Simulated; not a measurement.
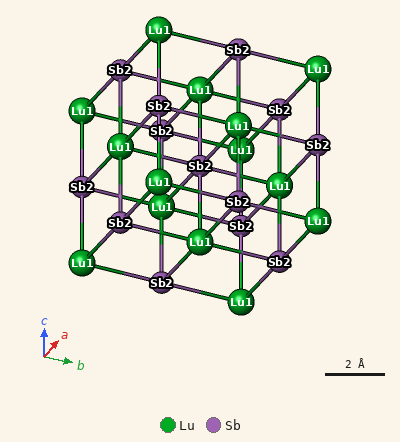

Figure 1. The structure (ball-and-stick view of the cell 4 times as large as that of the calculation, set on its symmetry axes, seen at an oblique angle; atoms are numbered from 1 in the order of the input).

Run report: LuSb, band-structure calculation

The run: band-structure calculation of LuSb (2 atoms in the cell). Method and program: DFT PBEsol, scalar-relativistic, plane waves, PAW, no spin polarisation.

The structure derives from a Materials Project entry. Figures and captions count atoms from 1; the log counts them from 0 in places.

### The input
```yaml
crystal:
  lattice:
    - [0.0, 2.9985872294, 2.9985872294]
    - [2.9985872294, 0.0, 2.9985872294]
    - [2.9985872294, 2.9985872294, 0.0]
  atoms:
    - { symbol: Lu, position: [0.0, 0.0, 0.0] }
    - { symbol: Sb, position: [0.5, 0.5, 0.5] }
basis:
  ecutwfc: 420
kpoints:
  mp_grid: { grid: [12, 12, 12] }
  band_path:
    path:
      - [[0.0, 0.0, 0.0], [0.5, 0.0, 0.5], [0.625, 0.25, 0.625]]
      - [[0.375, 0.375, 0.75], [0.0, 0.0, 0.0], [0.5, 0.5, 0.5], [0.5, 0.25, 0.75], [0.5, 0.0, 0.5]]
    npoints: 14
hamiltonian:
  xc: pbesol
scf:
  occupations: { method: gaussian, width: 0.1 }
  n_extra_bands: 6
output:
  forces: true
  stress: true
  eigenvalues: true
  populations: true
  dos: { projected: true, de: 0.02, nscf_kmesh: { grid: [18, 18, 18] } }
  bader: true
  write_density: true
  write_potential: true
  elf: true
  volumetric_format: npy
```

Launch command:
```bash
dft run input.yaml --threads 1 --pin off --max-ram 2560MiB --backend cpu --events-out ev --progress --plain --runs-dir out
```

### Log
```
Lu: projections on atomic orbitals take those of the free atom [Kr 4d10] 4f14 5s2 5p6 5d1 6s2, of charge +0.00 (hamiltonian.pseudopotentials.projection_atoms); the dataset's partial waves leave at most 5.1e-5 of an orbital's norm unspanned inside its sphere
scf.n_extra_bands = 6 over 20 filled bands (N_el = 40.0): the run solves 26 bands
Engine: dft, x86_64-unknown-linux-gnu
Pseudopotentials: kind: paw
Pseudopotential: Lu, paw, valence charge 25, recommended cutoff 420 eV (normal), Lu.paw
Pseudopotential: Sb, paw, valence charge 15, recommended cutoff 420 eV (normal), Sb.paw
Functional definition: PBEsol
  exchange = pbesol_x
  correlation = pbesol_c
Crystal: 2 atoms, lattice volume = 53.924 Å³
Basis set: ecut = 420 eV, 1067 PW (Γ), exchange–correlation on 60×60×60 points (8 copies of the dense FFT grid, shifted against one another)
Bands: 26, of which v1, the nominal top of the filled ones, is band 20 counted from 1 (19 counted from 0)
Symmetry: 48 space group operations
Space group: Fm-3m (ITA 225), of the structure as read, at distance tolerance 3.8e-5 Å
k-points: 72 of 1728
Non-local potential: Lu, projectors of the file, l = 0: 3, l = 1: 2, l = 2: 2, l = 3: 3
Non-local potential: Sb, projectors of the file, l = 0: 2, l = 1: 2, l = 2: 2, l = 3: 2
PAW form: soft (Blöchl's): semilocal exchange-correlation on the pseudo side does not see the compensation charge
PAW frozen core: Lu, regenerated for the run's functional, and the local potential with it (the file was generated under x = pbe(κ = 0.804, μ = 0.2195149727645171), c = pbe(β = 0.06672455060314922))
PAW frozen core: Sb, regenerated for the run's functional, and the local potential with it (the file was generated under x = pbe(κ = 0.804, μ = 0.2195149727645171), c = pbe(β = 0.06672455060314922))
PAW one-centre angular grid: Lu, 590 points (default); XC on 64 Gauss nodes
PAW one-centre angular grid: Sb, 590 points (default); XC on 64 Gauss nodes
Initial density: superposition of atomic densities (neutral atoms: chi_scale 0, normalization atom), corrected by the library's trained network
Initial wavefunctions: pseudopotential atomic-orbital guess
Functional: x = pbesol(κ = 0.804, μ = 0.12345679012345678), c = pbesol(β = 0.046)
SCF iter   1: F=—  HF=-21021.630232 eV  |F-HF|=—  |Δ(HF+E_count)|=         —  Δρ=2.39e-3  dr2=2.11e-3  ethr=1.77e-3  ⟨swp⟩=5.7  Hψ=8976  notcnv=0
preconditioner: auto → none  [insulator: Δε(μ)=0.122 eV  Ē_g=18.188 eV  σ=0.100 eV  W_gap=0.53  n_scr=14 (ndim 8)  ℏωp=31.2 eV  f_vac=0.000  D(μ)=0.27/eV (n_scr^D=0)  ε∞_Penn≈3.9]
SCF iter   2: F=—  HF=-21021.626166 eV  |F-HF|=—  |Δ(HF+E_count)|=   4.07e-3  Δρ=1.05e-3  dr2=4.30e-4  ethr=5.28e-6  ⟨swp⟩=3.2  Hψ=5239  notcnv=0  defer=9
SCF iter   3: F=—  HF=-21021.625513 eV  |F-HF|=—  |Δ(HF+E_count)|=   6.53e-4  Δρ=6.98e-4  dr2=1.14e-4  ethr=1.08e-6  ⟨swp⟩=3.0  Hψ=3815  notcnv=0  defer=9
SCF iter   4: F=—  HF=-21021.625550 eV  |F-HF|=—  |Δ(HF+E_count)|=   3.74e-5  Δρ=3.14e-4  dr2=1.64e-5  ethr=2.84e-7  ⟨swp⟩=2.0  Hψ=2786  notcnv=0  defer=9
SCF iter   5: F=—  HF=-21021.625569 eV  |F-HF|=—  |Δ(HF+E_count)|=   1.86e-5  Δρ=1.39e-4  dr2=7.57e-6  ethr=4.11e-8  ⟨swp⟩=2.2  Hψ=2919  notcnv=0  defer=9
SCF iter   6: F=—  HF=-21021.625570 eV  |F-HF|=—  |Δ(HF+E_count)|=   9.95e-7  Δρ=3.21e-5  dr2=4.21e-7  ethr=1.89e-8  ⟨swp⟩=2.0  Hψ=3004  notcnv=0  defer=9
SCF iter   7: F=-21021.625570 eV  HF=-21021.625570 eV  |F-HF|=5.13e-8  |Δ(HF+E_count)|=   1.08e-7  Δρ=4.11e-6  dr2=4.56e-9  ethr=2.50e-10  ⟨swp⟩=17.0  Hψ=21579  notcnv=0
SCF 1 converged in 7 iterations: F = -21021.625570 eV  dr2 = 4.56e-9
  greatest PAW one-centre occupation: 0.998 electrons in one spin orbital (limit 2), on the Lu atom at site 0 (counted from 0), in its partial waves of l = 0
```

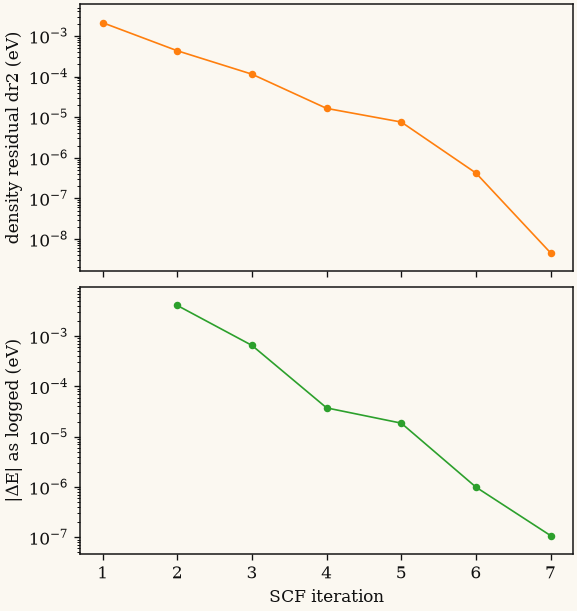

Figure 2. Convergence of the self-consistent field: density residual dr2 and size of the energy change against the SCF iteration. The residual falls at every step.

```
NSCF: frozen V_eff on 86 k-points
NSCF: frozen V_eff on 195 k-points
SCF converged after 7 iterations
Free energy (F): -21021.625570 eV
Harris-Foulkes:  -21021.625570 eV  (|F-HF|=5.13e-8)
Internal energy: -21021.624251 eV  (E = F + TS)
E sigma→0 (E₀):  -21021.624910 eV
Entropy (-TS):   -0.001319 eV (-0.659 meV/atom)
Fermi energy:    12.786791 eV
--- Per-component energies (eV) ---
  E_band       = -147.481359
  E_kinetic    = 628.833899
  E_local      = -8434.936208  (includes V_loc(G=0)·N_el)
  E_nonlocal   = 947.312016
  E_hartree    = 3607.425199
  E_xc         = -355.267364
  E_vxc        = -355.933000  (∫ρ·V_xc dr)
  E_paw        = -11756.670863  (= ΣΔE_a)
  E_vpaw       = -147.606167  (= ΣTr[D̂ρ^β])
  E_aug_tail   = 0.000032  (compensation charges beyond the density's cutoff)
  E_ewald      = -5659.844986
  E_core_change = 1.524025  (= ΣΔE_core)
  E_smearing   = -0.001319  (= −TS)
  E_closure    = -0.000000  (closes the sum)
  Σ components = -21021.625570   (vs F -21021.625570, Δ=0.00e0)
--- Forces (eV/Å), atoms counted from 1 ---
  atom   1  Lu    -0.00000000     0.00000000     0.00000000
  atom   2  Sb     0.00000000    -0.00000000    -0.00000000
  max |Σ_I F_I| component: 8.64e-29 eV/Å
--- Stress (GPa, compression-positive) ---
       -0.009689       0.000000       0.000000
        0.000000      -0.009689      -0.000000
        0.000000       0.000000      -0.009689
  P = ⅓ Tr σ = -0.0097 GPa (-0.097 kbar)
--- Band table (eV; the first three rows and the last of 72) ---
  k-point 0: bands = ["-43.5834", "-15.2370", "-15.2370", "-15.1973", "-15.1973", "-15.1973", "-14.2514", "-14.2514", "-14.2514", "2.2415", "7.6156", "7.6156", "7.6156", "7.6330", "7.6648", "7.6648", "7.6648", "13.7663", "13.7663", "13.7663", "14.0217", "14.0217", "14.0217", "14.8201", "14.8201", "16.7488"]
  k-point 1: bands = ["-43.5833", "-15.2416", "-15.2416", "-15.1976", "-15.1971", "-15.1971", "-14.2558", "-14.2463", "-14.2463", "2.3276", "7.6146", "7.6180", "7.6180", "7.6339", "7.6635", "7.6635", "7.6649", "12.7623", "13.1527", "13.1527", "14.2138", "14.2138", "14.4453", "15.4511", "15.4511", "17.3522"]
  k-point 2: bands = ["-43.5830", "-15.2543", "-15.2543", "-15.1987", "-15.1964", "-15.1964", "-14.2679", "-14.2327", "-14.2327", "2.5785", "7.6118", "7.6249", "7.6249", "7.6365", "7.6597", "7.6597", "7.6651", "11.4433", "12.4026", "12.4026", "14.4867", "14.4867", "14.5983", "16.5389", "16.5389", "18.5552"]
  k-point 71: bands = ["-43.5815", "-15.2804", "-15.2357", "-15.1964", "-15.1964", "-15.1887", "-14.2924", "-14.2924", "-14.2253", "4.0889", "7.6297", "7.6409", "7.6409", "7.6516", "7.6516", "7.6541", "7.6714", "10.0131", "10.0131", "10.0947", "15.2789", "15.4326", "15.4326", "16.9978", "17.5600", "20.6907"]
--- Löwdin populations: 2 sites ---
  site symbol       q [e]
     0     Lu     24.7263
     1     Sb     15.2199
  spilling = 0.001345 (of n_electrons = 40.000000)
--- Bader charges: 2 sites ---
  site symbol  charge [e]  shift [e]
     0     Lu      1.5284     0.0000
     1     Sb     -1.5284     0.0000
  estimated error of the sums over rays = 5.7e-4 e
```

### File bader_charges.tsv
```
# site	symbol	x_ang	y_ang	z_ang	partial_charge_e	electrons	volume_ang3	relative_density_drop	shared_charge_e	partial_wave_shift_e
# quadrature_error_electrons = 5.7e-4
0	Lu	0.0000	0.0000	0.0000	1.52844	69.47156	16.72	-	1.52844	0.00000
1	Sb	2.9986	2.9986	2.9986	-1.52844	52.52844	37.20	-	-1.52844	0.00000
```

### File populations.tsv
```
# site	symbol	l	j	q
# orbitals = lowdin
# n_electrons = 40.000000
# spilling = 0.001345
# projection_atom_Lu: [Kr 4d10] 4f14 5s2 5p6 5d1 6s2
0	Lu	0_5S	-	1.986328
0	Lu	0_6S	-	0.502176
0	Lu	1_5P	-	5.990396
0	Lu	2_5D	-	2.254001
0	Lu	3_4F	-	13.993426
1	Sb	0_5S	-	1.462934
1	Sb	1_5P	-	3.768315
1	Sb	2_4D	-	9.988637
```

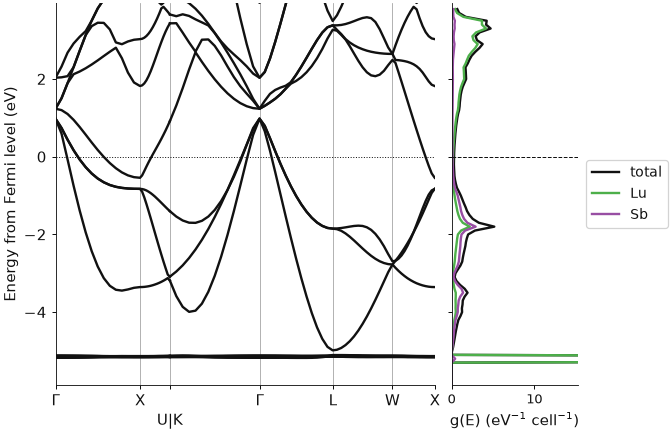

Figure 3. Band structure along Γ–X–U|K–Γ–L–W–X and density of states (projected on Löwdin-orthogonalised atomic shells), with energies from the Fermi level. Bands cross the Fermi level: a metal at this level of theory.

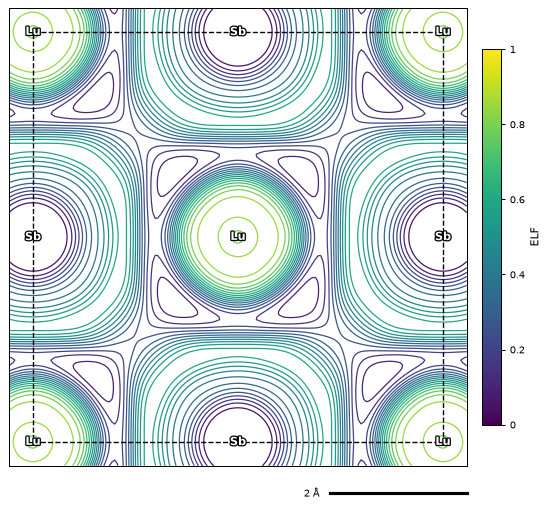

Figure 4. Electron localisation function on the (100) plane of the conventional cell. Atoms in the plane: Lu and Sb. Lu–Sb (3.00 Å): the ELF is about 0.45 at the midpoint (no localised pair between them). The strong features right at Lu lie inside the PAW spheres (semicore, d or f shells) and say nothing about bonding. The fields are those of the smooth PAW valence density.

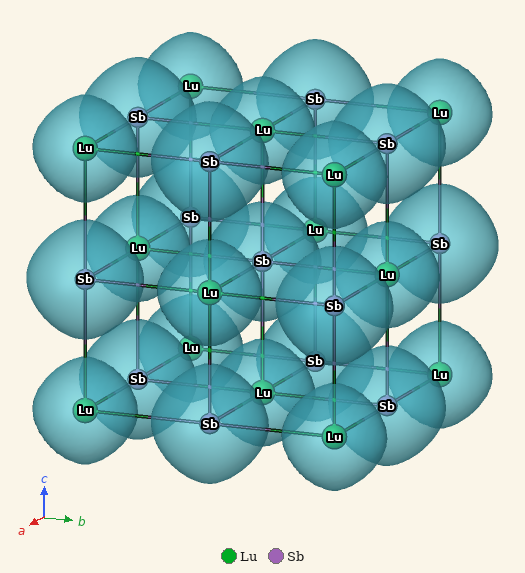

Figure 5. Isosurface of the valence electron density at 0.3 e/Å³ (cyan), seen slightly off an axis. Sticks mark near contacts. The outline is the cell set on symmetry axes. At this value the density breaks into separate islands; it holds about 85 % of the electrons treated as valence (semicore included). It is pinched off along the Lu–Sb (3.00 Å) contacts. On the grid the lowest density along these lines, outside the cores, is 0.24 e/Å³ (Lu–Sb, 3.00 Å).

### Key numbers

```csv
quantity,value
outcome,converged
space group (tolerance 0.01 Å),Fm-3m (225)
electrons treated,40
free energy,−21021.6256 eV
Fermi energy,12.787 eV
gap on the k-point mesh,none (metallic)
pressure,−0.01 GPa
largest force (length of the vector),under 0.001 eV/Å
hardware,"1 thread of Intel Xeon @ 2.50GHz (Skylake/Cascade Lake), 189 GiB of memory available, shared host"
wall time,59 s
peak memory,0.46 GiB
```
